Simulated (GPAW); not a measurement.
## Cost against accuracy in the optics of BeTe

Aim: to see which settings the spectrum of BeTe depends on, and what each costs. The cell comes from an older database entry, whose edges can differ from later determinations, mostly by under a per cent.

Program: GPAW 26.7.0. Level of theory: DFT, RPBE, plane-wave PAW (GPAW data sets), scalar-relativistic, RPA, optical limit. Results are calculated unless marked as measured.

The database entry behind the starting cell differs from later determinations by our own check (an axis about 1.5 % short against later determinations), so it need not match the best structure at ambient conditions.

## Step 1: The structure

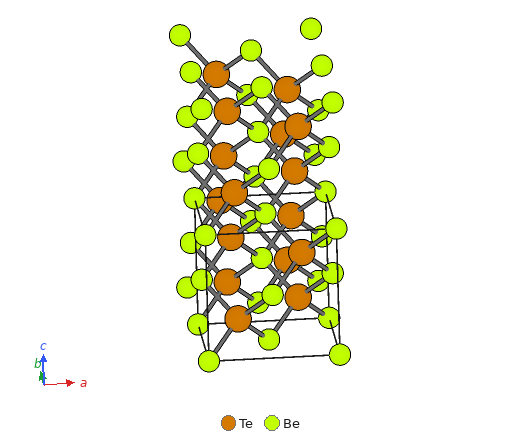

Start, viewed slightly off an axis; tellurium orange, beryllium green. 1×2×2 cells are drawn. This picture shows the conventional cell, with its axes. Bonds to atoms that aren't drawn are left out. Some periodic images of atoms are drawn too.

## Step 2: Ground state

First the ground state: is it a metal or has it a gap?

This step: DFT, RPBE, plane-wave PAW (GPAW data sets), scalar-relativistic, ground state (GPAW 26.7.0).

File gs.py:

```python
from ase import Atoms
from ase.dft.bandgap import bandgap
from gpaw import GPAW, PW, FermiDirac

atoms = Atoms(['Te', 'Be'],
              cell=[[0.000000000000, 2.770000000000, 2.770000000000],
                    [2.770000000000, 0.000000000000, 2.770000000000],
                    [2.770000000000, 2.770000000000, 0.000000000000]],
              scaled_positions=[[0.750000000000, 0.750000000000, 0.750000000000],
                                [0.000000000000, 0.000000000000, 0.000000000000]],
              pbc=[True, True, True])
atoms.calc = GPAW(mode=PW(400), xc='RPBE', kpts={'size': (7, 7, 7), 'gamma': True},
                  occupations=FermiDirac(0.05), maxiter=150, txt='gs.txt')
print('energy (eV)', atoms.get_potential_energy())
print('Fermi level (eV)', atoms.calc.get_fermi_level())
print('valence electrons', atoms.calc.get_number_of_electrons())
print('gap (eV)', bandgap(atoms.calc, output=None)[0])
print('direct gap (eV)', bandgap(atoms.calc, direct=True, output=None)[0])
atoms.calc.write('gs.gpw')
```

On the command line:

```
$ OMP_NUM_THREADS=1 python gs.py
```

Numbers of over 12 decimals in the logs are rounded to 6 here.

Output:

```text
__  _  _
 | _ |_)|_||  |
 |__||  | ||/\| - 26.7.0

Versions:
  Python: 3.12.14
  ASE:    3.29.0
  Numpy:  2.5.5
  Scipy:  1.18.1
  Libxc:  7.0.0

Input parameters:
  mode=PW(ecut=400.0),
  kpts=MonkhorstPack(size=(7, 7, 7), gamma=True),
  maxiter=150,
  occupations=Occupations(name='fermi-dirac', width=0.05, fixmagmom=False),
  xc=XC(name='RPBE')

Diagonalizing LCAO Hamiltonian
Converting LCAO to pw mode

[...]
|          6 |         9.263 |     0.000 |
|          7 |         9.952 |     0.000 |

Gap: 1.995 eV
Transition (v -> c):
  (s=0, k=0, n=3, [0.00, 0.00, 0.00]) -> (s=0, k=16, n=4, [0.43, 0.43, 0.00])
Direct/indirect transitions are different
Direct gap: 3.606 eV
Transition at: (s=0, k=0, n=3, [0.00, 0.00, 0.00])

--- standard output ---
energy (eV) -6.940017
Fermi level (eV) 6.608706
valence electrons 8.0
gap (eV) 1.995172
direct gap (eV) 3.606394
[key lines of the parts left out:]
Converged in 9 steps
Free energy:      -6.940017
dipole moment: (-0.404984, -0.404984, -0.404984)  # |e|*Ang
```

Run time: 2.8 s. Hardware: 1 thread of Arm Neoverse V2, shared host; peak memory 0.12 GiB.

This step gave:

* energy: -6.940 eV
* Fermi energy: 6.609 eV
* gap on the k-mesh: 1.995 eV
* direct gap on the mesh: 3.606 eV
* electrons: 8

There is a gap, 2.00 eV on this mesh (points off the mesh can give less), so no carriers' term is needed.

## Step 3: Bands for the response

The response needs many more empty bands than the density does.

This step: DFT, RPBE, plane-wave PAW (GPAW data sets), scalar-relativistic, bands at fixed density (GPAW 26.7.0).

File nscf.py:

```python
from ase.dft.bandgap import bandgap
from gpaw import GPAW, FermiDirac

calc = GPAW('gs.gpw').fixed_density(kpts={'size': (16, 16, 16), 'gamma': True}, nbands=33, convergence={'bands': 27},
                                    occupations=FermiDirac(0.001), txt='nscf.txt')
print('gap (eV)', bandgap(calc, output=None)[0])
print('direct gap (eV)', bandgap(calc, direct=True, output=None)[0])
print('top band over the Fermi level (eV)', min(calc.get_eigenvalues(kpt=k)[26] for k in range(len(calc.get_ibz_k_points()))) - calc.get_fermi_level())
calc.write('full.gpw', mode='all')
```

On the command line:

```
$ OMP_NUM_THREADS=1 python nscf.py
```

Output:

```text
Diagonalizing LCAO Hamiltonian
Converting LCAO to pw mode
convergence criteria:
- Maximum integral of absolute [eigenst]ate change: 4e-08 eV^2 / valence electron
maximum number of iterations: 150

SCF iterations
|iter     |      energy | eigst |  dens |
|iter:   1||             | +3.48 |       |
|iter:   2||             | +1.96 |       |
|iter:   3||             | +0.02 |       |
[...]
|iter:   8||             | -5.96 |       |
|iter:   9||             | -6.96 |       |
|iter:  10||             | -7.49c|       |
SCF steps: 10
  __  _  _
 | _ |_)|_||  |
 |__||  | ||/\| - 26.7.0

Versions:
  Python: 3.12.14
  ASE:    3.29.0
  Numpy:  2.5.5
  Scipy:  1.18.1
  Libxc:  7.0.0

Input parameters:
  mode=PW(ecut=400.0),
  convergence={'bands': 27},
  gpts=array([20, 20, 20]),
  kpts=MonkhorstPack(size=(16, 16, 16), gamma=True),
  maxiter=150,
  nbands=33,
  occupations=Occupations(name='fermi-dirac', width=0.001, fixmagmom=False),
  parallel={},
  xc=XC(name='RPBE')

--- standard output ---
gap (eV) 1.939781
direct gap (eV) 3.606394
top band over the Fermi level (eV) 27.471599
```

Elapsed: 51 s, on 1 thread; peak memory 0.21 GiB.

Read-outs, printed or worked out from the files:

```
gap on the k-mesh : 1.940 eV
```

## Step 4: Dielectric function, RPA

Transitions between filled and empty bands, summed over the zone, give the optical response, so mesh, band count and broadening shape it.

The induced potential is part of this response.

This step: DFT, RPBE, plane-wave PAW (GPAW data sets), scalar-relativistic, RPA, optical limit (GPAW 26.7.0).

File df.py:

```python
from gpaw.response.df import DielectricFunction

df = DielectricFunction('full.gpw', frequencies={'type': 'nonlinear', 'domega0': 0.03, 'omega2': 8},
                        ecut=50,
                        eta=0.1,
                        nbands=27,
                        txt='df.txt')
for direction in ['x']:
    df.get_dielectric_function(xc='RPA', direction=direction, filename=f'df_{direction}.csv')
```

On the command line:

```
$ OMP_NUM_THREADS=1 python df.py
```

Output:

```text
Using integrator: PointIntegrator
NonLinearFrequencyDescriptor(from 0.000 to 48.339 eV, 461 points)
Nonperiodic BCs:  [False False False]
Using integrator: PointIntegrator
NonLinearFrequencyDescriptor(from 0.000 to 48.339 eV, 461 points)
Nonperiodic BCs:  [False False False]

Calculating chi0 body with:
    Ground state adapter containing:
    Number of spins: 1
    Number of kpoints: 4096
    Number of irreducible kpoints: 145
    Number of completely occupied states: 4
    Number of partially occupied states: 4

    Linear response parametrization:
    q_c: [0.0, 0.0, 0.0]
[...]
Calculating chi0 optical extensions with:
    Ground state adapter containing:
    Number of spins: 1
    Number of kpoints: 4096
    Number of irreducible kpoints: 145
    Number of completely occupied states: 4
    Number of partially occupied states: 4

    Linear response parametrization:
    Number of frequency points: 461
    Planewave cutoff: 50.0
    Number of bands: 27
    Number of planewaves: 27
    Broadening (eta): 0.1
Integrating chi0 head and wings.

Symmetries of q_c:
    Direct symmetries (Uq -> q): 24
    Indirect symmetries (TUq -> q): 24
In total 48 allowed symmetries.

145 groups of equivalent kpoints. 96.4599609375% reduction.

Integral kind: spectral function wings
```

The job ended after 5.6 s (1 thread; peak memory 0.19 GiB).

This step gave:

| Item | Value |
| --- | --- |
| electronic dielectric constant ε∞, mean over x, y and z (by symmetry where fewer were run) | 6.923 |
| main peak of Im epsilon, first axis | 5.528 eV |

The Im ε, E ∥ x has structure finer than the step of the table below, so its rows give means over 1 eV, whole bins alone (the curve runs from 0 to 15.0 eV). Peaks (eV: height): 5.2: 22.8, 5.5: 23.2.

Values under the direct gap are tails of Lorentzian lines. Table of Im ε, E ∥ x by photon energy; means over each step:

| photon energy (eV) | Im ε, E ∥ x |
| --- | --- |
| 1 | 0.0431 |
| 2 | 0.115 |
| 3 | 0.372 |
| 4 | 4.89 |
| 5 | 16.7 |
| 6 | 12.5 |
| 7 | 6.96 |
| 8 | 3.76 |
| 9 | 2.49 |
| 10 | 1.93 |
| 11 | 1.33 |
| 12 | 1.03 |
| 13 | 0.801 |
| 14 | 0.655 |

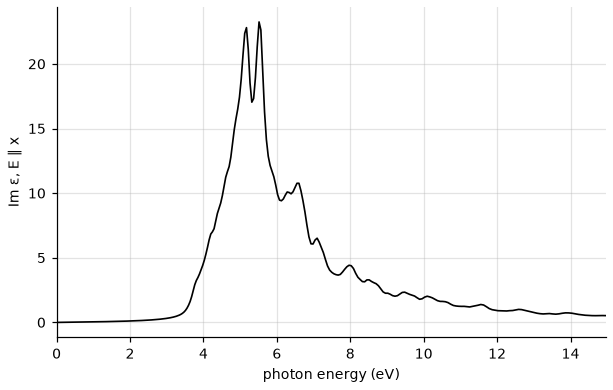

Im ε, E ∥ x against photon energy.

## Step 5: Broadening, 0.5 eV

The broadening is typed; it stands in for lifetimes and for the finite mesh, and it sets peak heights.

df.py: that of step 4 with these lines changed.

```diff
@@ -4,3 +4,3 @@
                         ecut=50,
-                        eta=0.1,
+                        eta=0.5,
                         nbands=27,
```

On the command line:

```
$ OMP_NUM_THREADS=1 python df.py
```

Output:

```text
Using integrator: PointIntegrator
NonLinearFrequencyDescriptor(from 0.000 to 48.339 eV, 461 points)
Nonperiodic BCs:  [False False False]
Using integrator: PointIntegrator
NonLinearFrequencyDescriptor(from 0.000 to 48.339 eV, 461 points)
Nonperiodic BCs:  [False False False]

Calculating chi0 body with:
    Ground state adapter containing:
    Number of spins: 1
    Number of kpoints: 4096
    Number of irreducible kpoints: 145
    Number of completely occupied states: 4
    Number of partially occupied states: 4

    Linear response parametrization:
    q_c: [0.0, 0.0, 0.0]
[...]
Calculating chi0 optical extensions with:
    Ground state adapter containing:
    Number of spins: 1
    Number of kpoints: 4096
    Number of irreducible kpoints: 145
    Number of completely occupied states: 4
    Number of partially occupied states: 4

    Linear response parametrization:
    Number of frequency points: 461
    Planewave cutoff: 50.0
    Number of bands: 27
    Number of planewaves: 27
    Broadening (eta): 0.5
Integrating chi0 head and wings.

Symmetries of q_c:
    Direct symmetries (Uq -> q): 24
    Indirect symmetries (TUq -> q): 24
In total 48 allowed symmetries.

145 groups of equivalent kpoints. 96.4599609375% reduction.

Integral kind: spectral function wings
```

The job ended after 5.6 s (1 thread; peak memory 0.19 GiB).

Read-outs, printed or worked out from the files:

| Item | Value |
| --- | --- |
| electronic dielectric constant ε∞, mean over x, y and z (by symmetry where fewer were run) | 6.877 |
| main peak of Im epsilon, first axis | 5.318 eV |

The Im ε has structure finer than the step of the table below, so its rows give means over 1 eV, whole bins alone (the curve runs from 0 to 15.0 eV). Peaks (eV: height): base run 5.2: 22.8, 5.5: 23.2; broadening, 0.5 eV 5.3: 13.7.

The runs together. Im ε against photon energy; means over each step:

| photon energy (eV) | base run | broadening, 0.5 eV |
| --- | --- | --- |
| 1 | 0.0431 | 0.211 |
| 2 | 0.115 | 0.553 |
| 3 | 0.372 | 1.53 |
| 4 | 4.89 | 5.48 |
| 5 | 16.7 | 12.2 |
| 6 | 12.5 | 10.8 |
| 7 | 6.96 | 6.70 |
| 8 | 3.76 | 4.08 |
| 9 | 2.49 | 2.77 |
| 10 | 1.93 | 2.04 |
| 11 | 1.33 | 1.50 |
| 12 | 1.03 | 1.15 |
| 13 | 0.801 | 0.893 |
| 14 | 0.655 | 0.722 |

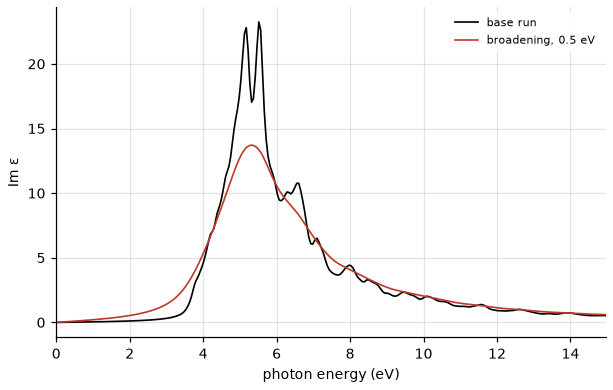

Im ε against photon energy.

ε∞ goes from 6.92 to 6.88 and the main peak goes from 5.53 to 5.32 eV, at about the same cost with the bands' step included (this step alone took 5.6 s, against 5.6 s).

## Step 6: Long-range kernel, α = 0.8 with scissors of 1 eV

The long-range kernel −α/q² adds an attraction of electron and hole with one typed parameter; it suits continuum excitons, not bound series.

This step: DFT, RPBE, plane-wave PAW (GPAW data sets), scalar-relativistic, linear-response TDDFT with the long-range kernel, α = 0.8, optical limit (GPAW 26.7.0).

File df.py:

```python
from gpaw.response.df import DielectricFunction

df = DielectricFunction('full.gpw', frequencies={'type': 'nonlinear', 'domega0': 0.03, 'omega2': 8},
                        ecut=50,
                        eta=0.1,
                        nbands=27,
                        eshift=1,
                        txt='df.txt')
for direction in ['x']:
    df.get_dielectric_function(xc='LR0.8', direction=direction, filename=f'df_{direction}.csv')
```

On the command line:

```
$ OMP_NUM_THREADS=1 python df.py
```

Output:

```text
Using integrator: PointIntegrator
NonLinearFrequencyDescriptor(from 0.000 to 48.339 eV, 461 points)
Nonperiodic BCs:  [False False False]
Using integrator: PointIntegrator
NonLinearFrequencyDescriptor(from 0.000 to 48.339 eV, 461 points)
Nonperiodic BCs:  [False False False]

Calculating chi0 body with:
    Ground state adapter containing:
    Number of spins: 1
    Number of kpoints: 4096
    Number of irreducible kpoints: 145
    Number of completely occupied states: 4
    Number of partially occupied states: 4

    Linear response parametrization:
    q_c: [0.0, 0.0, 0.0]
[...]
Calculating chi0 optical extensions with:
    Ground state adapter containing:
    Number of spins: 1
    Number of kpoints: 4096
    Number of irreducible kpoints: 145
    Number of completely occupied states: 4
    Number of partially occupied states: 4

    Linear response parametrization:
    Number of frequency points: 461
    Planewave cutoff: 50.0
    Number of bands: 27
    Number of planewaves: 27
    Broadening (eta): 0.1
Integrating chi0 head and wings.

Symmetries of q_c:
    Direct symmetries (Uq -> q): 24
    Indirect symmetries (TUq -> q): 24
In total 48 allowed symmetries.

145 groups of equivalent kpoints. 96.4599609375% reduction.

Integral kind: spectral function wings
```

Elapsed: 5.6 s, on 1 thread; peak memory 0.19 GiB.

Read-outs, printed or worked out from the files:

| Property | Result |
| --- | --- |
| electronic dielectric constant ε∞, mean over x, y and z (by symmetry where fewer were run) | 8.563 |
| main peak of Im epsilon, first axis | 4.952 eV |

The Im ε has structure finer than the step of the table below, so its rows give means over 1 eV, whole bins alone (the curve runs from 0 to 15.0 eV). Peaks (eV: height): base run 5.2: 22.8, 5.5: 23.2; long-range kernel, α = 0.8 with scissors of 1 eV 4.9: 43.0.

The runs together. Table of Im ε by photon energy; means over each step:

| photon energy (eV) | base run | long-range kernel, α = 0.8 with scissors of 1 eV |
| --- | --- | --- |
| 1 | 0.0431 | 0.0562 |
| 2 | 0.115 | 0.146 |
| 3 | 0.372 | 0.380 |
| 4 | 4.89 | 2.37 |
| 5 | 16.7 | 32.8 |
| 6 | 12.5 | 13.8 |
| 7 | 6.96 | 5.20 |
| 8 | 3.76 | 3.29 |
| 9 | 2.49 | 2.32 |
| 10 | 1.93 | 1.65 |
| 11 | 1.33 | 1.39 |
| 12 | 1.03 | 1.01 |
| 13 | 0.801 | 0.811 |
| 14 | 0.655 | 0.652 |

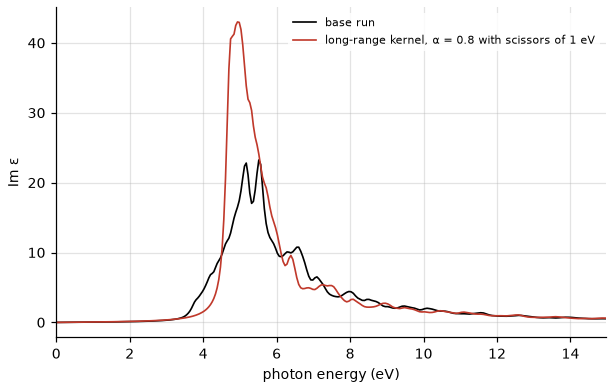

Im ε against photon energy.

ε∞ goes from 6.92 to 8.56 and the main peak, at 5.53 eV before, now lies at 4.95 eV, at about the same cost with the bands' step included (this step alone took 5.6 s, against 5.6 s). Kernel and scissors change together here, so their effects are mixed.

## Step 7: Local-field cutoff, 100 eV

The size of the dielectric matrix is changed.

This step: DFT, RPBE, plane-wave PAW (GPAW data sets), scalar-relativistic, RPA, optical limit (GPAW 26.7.0).

File df.py:

```python
from gpaw.response.df import DielectricFunction

df = DielectricFunction('full.gpw', frequencies={'type': 'nonlinear', 'domega0': 0.03, 'omega2': 8},
                        ecut=100,
                        eta=0.1,
                        nbands=27,
                        txt='df.txt')
for direction in ['x']:
    df.get_dielectric_function(xc='RPA', direction=direction, filename=f'df_{direction}.csv')
```

On the command line:

```
$ OMP_NUM_THREADS=1 python df.py
```

Output:

```text
Using integrator: PointIntegrator
NonLinearFrequencyDescriptor(from 0.000 to 48.339 eV, 461 points)
Nonperiodic BCs:  [False False False]
Using integrator: PointIntegrator
NonLinearFrequencyDescriptor(from 0.000 to 48.339 eV, 461 points)
Nonperiodic BCs:  [False False False]

Calculating chi0 body with:
    Ground state adapter containing:
    Number of spins: 1
    Number of kpoints: 4096
    Number of irreducible kpoints: 145
    Number of completely occupied states: 4
    Number of partially occupied states: 4

    Linear response parametrization:
    q_c: [0.0, 0.0, 0.0]
[...]
Calculating chi0 optical extensions with:
    Ground state adapter containing:
    Number of spins: 1
    Number of kpoints: 4096
    Number of irreducible kpoints: 145
    Number of completely occupied states: 4
    Number of partially occupied states: 4

    Linear response parametrization:
    Number of frequency points: 461
    Planewave cutoff: 100.0
    Number of bands: 27
    Number of planewaves: 113
    Broadening (eta): 0.1
Integrating chi0 head and wings.

Symmetries of q_c:
    Direct symmetries (Uq -> q): 24
    Indirect symmetries (TUq -> q): 24
In total 48 allowed symmetries.

145 groups of equivalent kpoints. 96.4599609375% reduction.

Integral kind: spectral function wings
```

The job ended after 8.3 s (1 thread; peak memory 0.44 GiB).

This step gave:

| Property | Result |
| --- | --- |
| electronic dielectric constant ε∞, mean over x, y and z (by symmetry where fewer were run) | 6.757 |
| main peak of Im epsilon, first axis | 5.540 eV |

The Im ε has structure finer than the step of the table below, so its rows give means over 1 eV, whole bins alone (the curve runs from 0 to 15.0 eV). Peaks (eV: height): base run 5.2: 22.8, 5.5: 23.2; local-field cutoff, 100 eV 5.2: 21.6, 5.6: 22.5.

The runs together. The Im ε by photon energy; means over each step:

| photon energy (eV) | base run | local-field cutoff, 100 eV |
| --- | --- | --- |
| 1 | 0.0431 | 0.0410 |
| 2 | 0.115 | 0.109 |
| 3 | 0.372 | 0.347 |
| 4 | 4.89 | 4.45 |
| 5 | 16.7 | 15.5 |
| 6 | 12.5 | 12.5 |
| 7 | 6.96 | 7.21 |
| 8 | 3.76 | 3.88 |
| 9 | 2.49 | 2.59 |
| 10 | 1.93 | 2.00 |
| 11 | 1.33 | 1.37 |
| 12 | 1.03 | 1.07 |
| 13 | 0.801 | 0.828 |
| 14 | 0.655 | 0.674 |

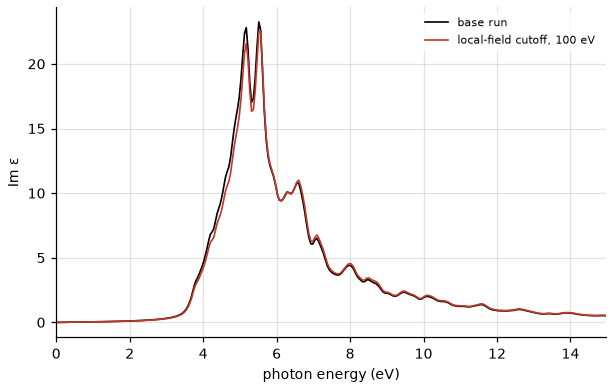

Im ε against photon energy.

ε∞ goes from 6.92 to 6.76 and the main peak goes from 5.53 to 5.54 eV, at about the same cost with the bands' step included (this step alone took 8.3 s, against 5.6 s).

(Part 1 of 2 ends here.)

[Machine, clock and banner lines and Python warnings are left out of the logs.]

[Logs are printed without paths, hosts, clocks, repeated set-up lines and the standing remarks that a program may print on its own settings, such as how far it seeks lower states.]

[Hosts, paths, dates, database ids (printed as entryN), source tags and the programs' standing remarks are cut or masked in the printed files.]
